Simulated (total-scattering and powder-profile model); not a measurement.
# Peak widths in the powder pattern of KMnF₃: size and strain

KMnF₃ (space group Imma, No. 74); a = 5.893 Å, b = 8.320 Å and c = 5.930 Å (computed by DFT). The lines were simulated for X-rays of 0.8266 Å with everything equal but the crystallites: large ones, ones of 50 nm and 5 nm, and ones with a microstrain of 0.4 %. The left panel shows the shape that the simulation gives one line, without its neighbours; the right one shows the widths of all lines.

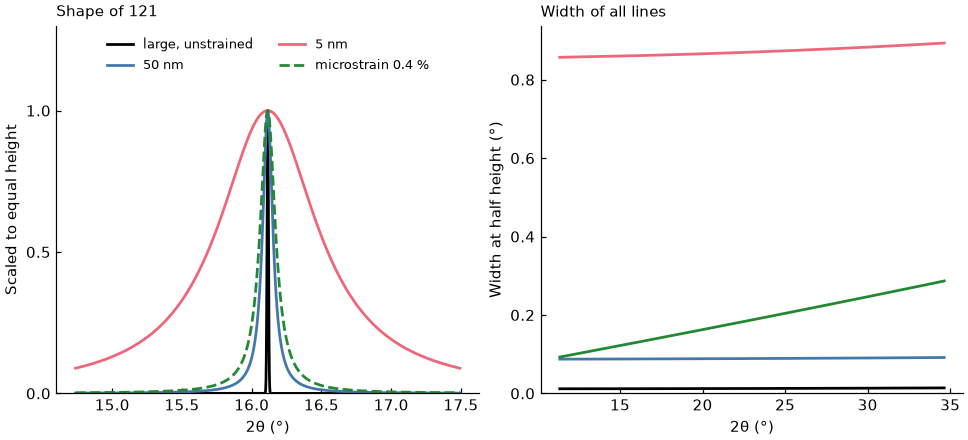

(121) at 16.1° is 0.012° wide for large, unstrained crystallites, which is the instrument's share, and 0.861° for crystallites of 5 nm. Scherrer's formula D = 0.9λ/(β cos θ), with the difference of 0.849° as β, gives 5.1 nm, close to the 5 nm put in. Microstrain, a spread of the lattice constants, broadens lines by 4ε tan θ and so acts most at high angles (0.093° to 0.287° wide over this range at 0.4 %), while the size broadens them by 1/cos θ, nearly evenly at low angles. That difference tells the two apart. The structure is taken as given: this run doesn't tell whether it is the form that the compound takes at room conditions.
